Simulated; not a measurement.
**BrClF₂Si: a spread of methods and bases**

How do the results and run time of BrClF₂Si respond when the settings are drawn wide?

The runs use an electronic-structure code, Gaussian basis; the settings change from run to run.

## (1) The geometry

The geometry comes from an earlier relaxation with PBE0-D4 in a triple-zeta def2 set; it is a stationary point.

SMILES `F[Si](F)(Cl)Br`, 5 atoms, charge 0, spin multiplicity 1.

Atoms are counted from 1 here; the program's logs count them from 0.

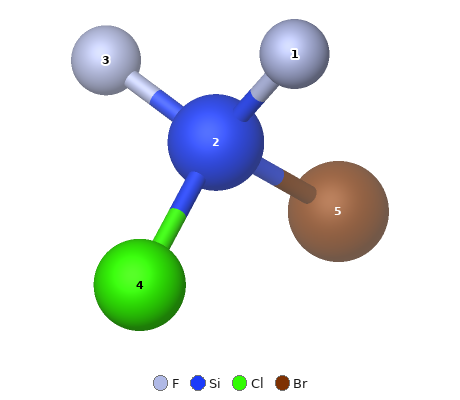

The geometry (fluorine light blue, silicon blue, chlorine green, bromine brown); atoms are numbered from 1 in the order of the file.

## (2) wB97M-V/def2-mTZVPP

Set apart from the defaults: unrestricted orbitals, atoms shaken by 0.03 Å.

Input file in.yaml:

```yaml
crystal:
  periodic: [false, false, false]
  atoms:
    - {symbol: F, position_ang: [1.291203, -0.980344, 0.217772]}
    - {symbol: Si, position_ang: [0.019350, -0.077468, 0.027590]}
    - {symbol: F, position_ang: [-0.704427, -0.151936, 1.405994]}
    - {symbol: Cl, position_ang: [-1.166690, -0.783410, -1.343334]}
    - {symbol: Br, position_ang: [0.620355, 1.927035, -0.443043]}
basis:
  gaussian: {orbitals: def2-mTZVPP}
magnetization: {spin_polarized: true, initial_magnetization: 0}
hamiltonian: {xc: {name: wB97M-V}}
output: {forces: true}
```

The run is started by

```sh
> dft run in.yaml --threads 4 --pin off --events-out ev --progress --plain --max-ram 10444MiB
```

The log of the run:

```text
Functional definition: wB97M-V
  name "wB97M-V"
  cite "Mardirossian & Head-Gordon, J. Chem. Phys. 144, 214110 (2016) doi:10.1063/1.4952647"
  cite "Becke, J. Chem. Phys. 107, 8554 (1997) doi:10.1063/1.475007"
  cite "Vydrov & Van Voorhis, J. Chem. Phys. 133, 244103 (2010) doi:10.1063/1.3521275"
  # Of w^i u^j: cxij and so on, Table III.
  parameter omega = 0.3/bohr
  parameter cx = 0.15
  parameter cx01 = 1.007
  parameter cx10 = 0.259
  parameter css00 = 0.443
  parameter css04 = -1.437
  parameter css10 = -4.535
  parameter css20 = -3.390
  parameter css43 = 4.278
  parameter cos00 = 1.000
  parameter cos10 = 1.358
  parameter cos20 = 2.924
  parameter cos21 = -8.812
  parameter cos60 = -1.390
  parameter cos61 = 9.142
  parameter b = 6.0
  parameter c = 0.01
  gx(w, u) = 1 - cx + cx01*u + cx10*w
  gss(w, u) = css00 + css04*u^4 + css10*w + css20*w^2 + css43*w^4*u^3
  gos(w, u) = cos00 + cos10*w + (cos20 + cos21*u)*w^2 + (cos60 + cos61*u)*w^6
  exchange = spin_sum(e_x_unif_sr(omega)*gx(b97_w, b97_u_x)) + cx*exact_x_sr(omega) + exact_x_lr(omega)
  correlation = spin_sum(e_c_pw_mod_same_spin*gss(b97_w, b97_u_same))
      + integral(e_c_pw_mod_opposite_spin*gos(b97_w_opposite, b97_u_opposite)) + vv10(b, c)
1226 factors; integrals over basis functions are off by at most 6.0e-4 eV
330 factors; integrals over basis functions are off by at most 3.1e-6 eV
mean field evaluation 1: about -95880.4264 eV, gradient 3.1e1 eV
mean field evaluation 2: about -95880.1058 eV, gradient 3.6e1 eV
mean field evaluation 4: about -95883.3110 eV, gradient 7.0e-1 eV
mean field evaluation 8: about -95883.3274 eV, gradient 1.4e-2 eV
mean field evaluation 16: about -95883.3274 eV, gradient 8.7e-5 eV
mean field -95883.32743058 eV, -3523.6472910201 hartree, gradient 8.7e-5 eV, S^2 0.000000; 0 other end points of the search recorded, 0 dependent functions left out
the calculation of the forces begins
reference -95883.32746786 eV, -3523.6472923901 hartree; 42, 42 occupied and 96, 96 virtual orbitals, 1226 factors
Total energy: -95883.32746786 eV, -3523.6472923901 hartree
Atom 0 at     1.291203    -0.980344     0.217772 Å, force     0.473848    -0.289003    -0.186386 eV/Å
Atom 1 at     0.019350    -0.077468     0.027590 Å, force     0.962557     0.208561     0.709611 eV/Å
Atom 2 at    -0.704427    -0.151936     1.405994 Å, force    -0.574650     0.174714     0.903929 eV/Å
Atom 3 at    -1.166690    -0.783410    -1.343334 Å, force    -1.089245    -0.778158    -1.361604 eV/Å
Atom 4 at     0.620355     1.927035    -0.443043 Å, force     0.227490     0.683887    -0.065549 eV/Å
Dipole moment:    -0.073138     0.091691    -0.173735 e Å
```

Wall time 14 s (4 threads of Arm Neoverse V1, shared host); peak memory 0.76 GiB.

Largest force 1.909 eV/Å, dipole 1.01 D, ⟨S²⟩ 0.000.

## (3) B2PLYP/pcseg-2

This run has charge +1, multiplicity 2, atoms shaken by 0.03 Å, finite nuclei, high accuracy.

Input file in.yaml:

```yaml
crystal:
  periodic: [false, false, false]
  atoms:
    - {symbol: F, position_ang: [1.346938, -1.031279, 0.119596]}
    - {symbol: Si, position_ang: [0.017609, -0.104083, 0.061376]}
    - {symbol: F, position_ang: [-0.685068, -0.163677, 1.528261]}
    - {symbol: Cl, position_ang: [-1.231606, -0.868348, -1.294811]}
    - {symbol: Br, position_ang: [0.597873, 1.916465, -0.386508]}
basis:
  gaussian: {orbitals: pcseg-2, nuclear_model: gaussian}
total_charge: 1
magnetization: {spin_polarized: true, initial_magnetization: 1}
hamiltonian: {xc: {name: B2PLYP}}
accuracy: high
```

Launched as before.

The log of the run (excerpt; [...] marks lines left out):

```text
Functional definition: B2PLYP
  name "B2PLYP"
  cite "Grimme, J. Chem. Phys. 124, 034108 (2006) doi:10.1063/1.2148954"
  cite "Becke, Phys. Rev. A 38, 3098 (1988) doi:10.1103/PhysRevA.38.3098"
  cite "Lee, Yang & Parr, Phys. Rev. B 37, 785 (1988) doi:10.1103/PhysRevB.37.785"
[...]
2806 factors; integrals over basis functions are off by at most 1.1e-8 eV
[...]
mean field -95849.59776166 eV, -3522.4077485503 hartree, gradient 8.4e-8 eV, S^2 0.759047; 8 other end points of the search recorded, 0 dependent functions left out
21 core orbitals not correlated: weight in the atoms' cores, before any rotation towards them, 1.000 or more for the frozen orbitals, at most 0.000 for the correlated occupied ones
reference -95849.59778543 eV, -3522.4077494237 hartree; 21, 20 occupied and 129, 130 virtual orbitals, 2806 factors
second order -31.72165300 eV of doubles, -0.00000000 eV of singles
Total energy: -95858.16263174 eV, -3522.7225017201 hartree
```

Wall time 56 s (4 threads of Arm Neoverse V1, shared host); peak memory 1.3 GiB.

⟨S²⟩ 0.759.

## (4) RPA/aug-pcseg-2

This run has finite nuclei.

Input file in.yaml:

```yaml
crystal:
  periodic: [false, false, false]
  atoms:
    - {symbol: F, position_ang: [1.306498, -0.989616, 0.151684]}
    - {symbol: Si, position_ang: [0.026241, -0.082368, 0.061328]}
    - {symbol: F, position_ang: [-0.678776, -0.115039, 1.465680]}
    - {symbol: Cl, position_ang: [-1.221416, -0.841401, -1.318513]}
    - {symbol: Br, position_ang: [0.617353, 1.954924, -0.401580]}
basis:
  gaussian: {orbitals: aug-pcseg-2, nuclear_model: gaussian}
hamiltonian: {xc: {name: PBE}}
correlation: {method: rpa}
```

Same command.

The log of the run (excerpt; [...] marks lines left out):

```text
Functional definition: PBE
  name "PBE"
  cite "Perdew, Burke & Ernzerhof, Phys. Rev. Lett. 77, 3865 (1996) doi:10.1103/PhysRevLett.77.3865"
  parent pbe
[...]
1671 factors; integrals over basis functions are off by at most 7.2e-4 eV
[...]
mean field -95866.65039733 eV, -3523.0344213523 hartree, gradient 1.1e-6 eV, S^2 0.000000; 0 other end points of the search recorded, 0 dependent functions left out
21 core orbitals not correlated: weight in the atoms' cores, before any rotation towards them, 1.000 or more for the frozen orbitals, at most 0.000 for the correlated occupied ones
reference -95784.84273887 eV, -3520.0280453551 hartree; 21, 21 occupied and 209, 209 virtual orbitals, 1671 factors
Total energy: -95826.69727442 eV, -3521.5661711668 hartree
```

Run time: 8.5 s. Hardware: 4 threads of Arm Neoverse V1, shared host; peak memory 0.75 GiB.

## (5) r2SCAN50/cc-pVDZ

Options: D4 dispersion, the search for lower states set to light.

in.yaml: that of step 4 with these lines changed.

```diff
@@ -9,4 +9,4 @@
 basis:
-  gaussian: {orbitals: aug-pcseg-2, nuclear_model: gaussian}
-hamiltonian: {xc: {name: PBE}}
-correlation: {method: rpa}
+  gaussian: {orbitals: cc-pVDZ}
+hamiltonian: {xc: {name: r2SCAN50}, dispersion: d4}
+scf: {lower_state_search: light}
```

The command is unchanged.

The log of the run (excerpt; [...] marks lines left out):

```text
Functional definition: r2SCAN50
  name "r2SCAN50"
  cite "Bursch, Neugebauer, Ehlert & Grimme, J. Chem. Phys. 156, 134105 (2022) doi:10.1063/5.0086040"
  cite "Furness, Kaplan, Ning, Perdew & Sun, J. Phys. Chem. Lett. 11, 8208 (2020) doi:10.1021/acs.jpclett.0c02405"
  cite "Furness, Kaplan, Ning, Perdew & Sun, J. Phys. Chem. Lett. 11, 9248 (2020) doi:10.1021/acs.jpclett.0c03077"
  parent r2scan
[...]
952 factors; integrals over basis functions are off by at most 6.6e-4 eV
[...]
mean field -95879.76375306 eV, -3523.5163282868 hartree, gradient 2.3e-5 eV, S^2 0.000000; 0 other end points of the search recorded, 0 dependent functions left out
reference -95879.76375733 eV, -3523.5163284437 hartree; 42, 42 occupied and 49, 49 virtual orbitals, 952 factors
Total energy: -95879.81819113 eV, -3523.5183288489 hartree
```

Wall time 2.9 s (4 threads of Arm Neoverse V1, shared host).

## (6) CCSD/STO-3G

Options: charge +1, multiplicity 2, 4 DIIS vectors.

in.yaml: that of step 5 with these lines changed.

```diff
@@ -9,4 +9,6 @@
 basis:
-  gaussian: {orbitals: cc-pVDZ}
-hamiltonian: {xc: {name: r2SCAN50}, dispersion: d4}
-scf: {lower_state_search: light}
+  gaussian: {orbitals: STO-3G}
+total_charge: 1
+magnetization: {spin_polarized: true, initial_magnetization: 1}
+hamiltonian: {xc: {name: HF}}
+correlation: {method: ccsd, diis_vectors: 4}
```

The command is unchanged.

The log of the run (excerpt; [...] marks lines left out):

```text
Functional definition: HF
  name "HF"
  cite "Fock, Z. Phys. 61, 126 (1930) doi:10.1007/BF01340294"
  parent pbe
[...]
513 factors; integrals over basis functions are off by at most 1.6e-5 eV
[...]
mean field -94716.00101442 eV, -3480.7488364687 hartree, gradient 2.7e-6 eV, S^2 0.751713; 12 other end points of the search recorded, 0 dependent functions left out
determinant -94716.00101442 eV, -3480.7488364687 hartree, with singles and doubles -94718.59371106 eV, -3480.8441163126 hartree
determinant -94715.97519033 eV, -3480.7478874506 hartree, with singles and doubles -94718.56402873 eV, -3480.8430255074 hartree
determinant -94714.38465300 eV, -3480.6894362820 hartree, with singles and doubles -94717.61501089 eV, -3480.8081497449 hartree
determinant -94714.34555262 eV, -3480.6879993697 hartree, with singles and doubles -94717.00321577 eV, -3480.7856666890 hartree
determinant -94713.89922611 eV, -3480.6715971727 hartree, with singles and doubles -94716.99176033 eV, -3480.7852457092 hartree
determinant -94716.00101442 eV, -3480.7488364687 hartree, with singles and doubles -94718.59552641 eV, -3480.8441830256 hartree
determinant -94715.97519033 eV, -3480.7478874506 hartree, with singles and doubles -94718.56604065 eV, -3480.8430994440 hartree
21 core orbitals not correlated: weight in the atoms' cores, before any rotation towards them, 1.000 or more for the frozen orbitals, at most 0.000 for the correlated occupied ones
reference -94716.00101442 eV, -3480.7488364687 hartree; 21, 20 occupied and 4, 5 virtual orbitals, 513 factors
second order -2.17142063 eV of doubles, -0.00000000 eV of singles
cycle   1  -2.59451458 eV  change   -2.6e-6 eV  update   5.5e-6
Total energy: -94718.59552900 eV, -3480.8441831208 hartree
```

Run time: 7.5 s. Hardware: 4 threads of Arm Neoverse V1, shared host.

⟨S²⟩ 0.752, T1 0.013.

## (7) B97M-V/def2-SVP

in.yaml: that of step 6 with these lines changed.

```diff
@@ -9,6 +9,3 @@
 basis:
-  gaussian: {orbitals: STO-3G}
-total_charge: 1
-magnetization: {spin_polarized: true, initial_magnetization: 1}
-hamiltonian: {xc: {name: HF}}
-correlation: {method: ccsd, diis_vectors: 4}
+  gaussian: {orbitals: def2-SVP}
+hamiltonian: {xc: {name: B97M-V}}
```

The command is unchanged.

The log of the run (excerpt; [...] marks lines left out):

```text
Functional definition: B97M-V
  name "B97M-V"
  cite "Mardirossian & Head-Gordon, J. Chem. Phys. 142, 074111 (2015) doi:10.1063/1.4907719"
  cite "Becke, J. Chem. Phys. 107, 8554 (1997) doi:10.1063/1.475007"
  cite "Vydrov & Van Voorhis, J. Chem. Phys. 133, 244103 (2010) doi:10.1063/1.3521275"
  # Of w^i u^j: cxij and so on, Table III.
[...]
  gx(w, u) = cx00 + cx01*u + cx02*u^2 + (cx10 + cx11*u)*w
  gss(w, u) = css00 + css02*u^2 + css10*w + (css32*w^3 + css42*w^4)*u^2
  gos(w, u) = cos00 + cos01*u + cos03*u^3 + cos10*w + cos32*w^3*u^2
[...]
      + integral(e_c_pw_mod_opposite_spin*gos(b97_w_opposite, b97_u_opposite)) + vv10(b, c)
1032 factors; their error is unknown
[...]
mean field -95847.20311814 eV, -3522.3197470239 hartree, gradient 5.4e-5 eV, S^2 0.000000; 0 other end points of the search recorded, 0 dependent functions left out
reference -95847.20315330 eV, -3522.3197483159 hartree; 42, 42 occupied and 54, 54 virtual orbitals, 1032 factors
Total energy: -95847.20315330 eV, -3522.3197483159 hartree
```

It took 3.9 s on 4 threads of Arm Neoverse V1, shared host.

## (8) RPBE/STO-3G

This run has D3(BJ) with three-body dispersion.

in.yaml: that of step 7 with these lines changed.

```diff
@@ -9,3 +9,3 @@
 basis:
-  gaussian: {orbitals: def2-SVP}
-hamiltonian: {xc: {name: B97M-V}}
+  gaussian: {orbitals: STO-3G}
+hamiltonian: {xc: {name: RPBE}, dispersion: d3bjatm}
```

The command is unchanged.

The log of the run:

```text
Functional definition: RPBE
  name "RPBE"
  cite "Hammer, Hansen & Nørskov, Phys. Rev. B 59, 7413 (1999) doi:10.1103/PhysRevB.59.7413"
  cite "Perdew, Burke & Ernzerhof, Phys. Rev. Lett. 77, 3865 (1996) doi:10.1103/PhysRevLett.77.3865"
  parameter kappa = 0.804
  parameter beta = 0.06672455060314922
  exchange = rpbe_x(kappa = kappa, mu = beta*pi^2/3)
  correlation = pbe_c(beta = beta)
513 factors; integrals over basis functions are off by at most 1.6e-5 eV
mean field evaluation 1: about -94800.7531 eV, gradient 3.1e1 eV
mean field evaluation 2: about -94799.3312 eV, gradient 3.9e1 eV
mean field evaluation 4: about -94804.5401 eV, gradient 1.4e0 eV
mean field evaluation 8: about -94804.5364 eV, gradient 1.6e-3 eV
mean field -94804.53635734 eV, -3484.0024503093 hartree, gradient 2.5e-5 eV, S^2 0.000000; 0 other end points of the search recorded, 0 dependent functions left out
reference -94804.53637107 eV, -3484.0024508141 hartree; 42, 42 occupied and 4, 4 virtual orbitals, 513 factors
Total energy: -94805.62030051 eV, -3484.0422844861 hartree
```

Run time: 0.4 s. Hardware: 4 threads of Arm Neoverse V1, shared host.

## (9) BLYP/def2-mTZVP

Set apart from the defaults: D3(BJ) dispersion.

in.yaml: that of step 8 with these lines changed.

```diff
@@ -9,3 +9,3 @@
 basis:
-  gaussian: {orbitals: STO-3G}
-hamiltonian: {xc: {name: RPBE}, dispersion: d3bjatm}
+  gaussian: {orbitals: def2-mTZVP}
+hamiltonian: {xc: {name: BLYP}, dispersion: d3bj}
```

Launched as before.

The log of the run:

```text
Functional definition: BLYP
  name "BLYP"
  cite "Becke, Phys. Rev. A 38, 3098 (1988) doi:10.1103/PhysRevA.38.3098"
  cite "Lee, Yang & Parr, Phys. Rev. B 37, 785 (1988) doi:10.1103/PhysRevB.37.785"
  parameter beta = 0.0042
  parameter a = 0.04918
  parameter b = 0.132
  parameter c = 0.2533
  parameter d = 0.349
  exchange = b88_x(beta = beta)
  correlation = lyp_c(a = a, b = b, c = c, d = d)
1095 factors; their error is unknown
mean field evaluation 1: about -95885.2796 eV, gradient 5.4e1 eV
mean field evaluation 2: about -95870.8729 eV, gradient 1.2e2 eV
mean field evaluation 4: about -95889.1719 eV, gradient 3.4e0 eV
mean field evaluation 8: about -95889.1618 eV, gradient 1.1e-1 eV
mean field -95889.16176916 eV, -3523.8616990085 hartree, gradient 7.3e-5 eV, S^2 0.000000; 0 other end points of the search recorded, 0 dependent functions left out
reference -95889.16208963 eV, -3523.8617107855 hartree; 42, 42 occupied and 76, 76 virtual orbitals, 1095 factors
Total energy: -95889.49803820 eV, -3523.8740566678 hartree
```

It took 0.85 s on 4 threads of Arm Neoverse V1, shared host.

## (10) HF/6-31G

Options: unrestricted orbitals, atoms shaken by 0.08 Å.

Input file in.yaml:

```yaml
crystal:
  periodic: [false, false, false]
  atoms:
    - {symbol: F, position_ang: [1.385702, -1.024822, 0.313575]}
    - {symbol: Si, position_ang: [0.034940, -0.177354, 0.119919]}
    - {symbol: F, position_ang: [-0.714580, -0.145910, 1.741327]}
    - {symbol: Cl, position_ang: [-1.476289, -0.788802, -1.318102]}
    - {symbol: Br, position_ang: [0.547566, 1.851037, -0.319909]}
basis:
  gaussian: {orbitals: 6-31G}
magnetization: {spin_polarized: true, initial_magnetization: 0}
hamiltonian: {xc: {name: HF}}
```

The command is unchanged.

The log of the run:

```text
Functional definition: HF
  name "HF"
  cite "Fock, Z. Phys. 61, 126 (1930) doi:10.1007/BF01340294"
  parent pbe
  exchange = exact_x
  correlation = 0
690 factors; integrals over basis functions are off by at most 4.5e-4 eV
mean field evaluation 1: about -95763.4055 eV, gradient 2.5e1 eV
mean field evaluation 2: about -95763.4892 eV, gradient 2.5e1 eV
mean field evaluation 4: about -95766.6433 eV, gradient 1.4e0 eV
mean field evaluation 8: about -95766.6701 eV, gradient 6.0e-2 eV
mean field -95766.67011270 eV, -3519.3602136614 hartree, gradient 5.8e-5 eV, S^2 0.000000; 0 other end points of the search recorded, 0 dependent functions left out
reference -95766.67011270 eV, -3519.3602136614 hartree; 42, 42 occupied and 31, 31 virtual orbitals, 690 factors
Total energy: -95766.67011270 eV, -3519.3602136614 hartree
```

It took 0.55 s on 4 threads of Arm Neoverse V1, shared host.

⟨S²⟩ 0.000.

## (11) The runs in one table

| level | charge | multiplicity | geometry | functions | energy (eV) | time |
| --- | --- | --- | --- | --- | --- | --- |
| wB97M-V/def2-mTZVPP | 0 | 1 | shaken | 138 | -95883.327 | 14 s |
| B2PLYP/pcseg-2 | 1 | 2 | shaken | 171 | -95858.163 | 56 s |
| RPA/aug-pcseg-2 | 0 | 1 | relaxed | 251 | -95826.697 | 8.5 s |
| r2SCAN50/cc-pVDZ | 0 | 1 | relaxed | 91 | -95879.818 | 2.9 s |
| CCSD/STO-3G | 1 | 2 | relaxed | 46 | -94718.596 | 7.5 s |
| B97M-V/def2-SVP | 0 | 1 | relaxed | 96 | -95847.203 | 3.9 s |
| RPBE/STO-3G | 0 | 1 | relaxed | 46 | -94805.620 | 0.4 s |
| BLYP/def2-mTZVP | 0 | 1 | relaxed | 118 | -95889.498 | 0.85 s |
| HF/6-31G | 0 | 1 | shaken | 73 | -95766.670 | 0.55 s |

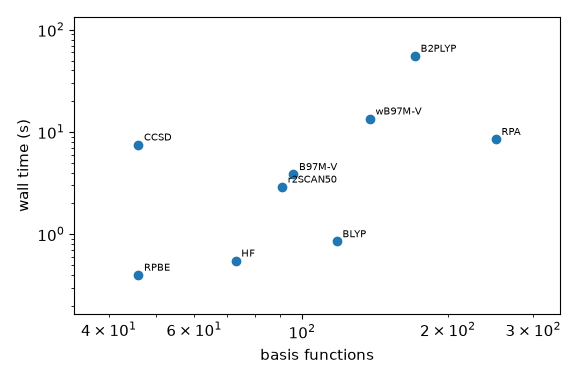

Wall time against the number of basis functions (shared host).

## (12) Outcome

```
                                         quantity                 value
                                             runs                     9
                                         quickest    RPBE/STO-3G, 0.4 s
                                          slowest  B2PLYP/pcseg-2, 56 s
spread of total energies, same state and geometry             1083.9 eV
```

In words: Run time spans a factor of 139, from RPBE/STO-3G to B2PLYP/pcseg-2. The jobs differ in tasks and options as well as level. Total energies at one charge and spin differ by 1084 eV between levels, so only differences within one level mean anything.
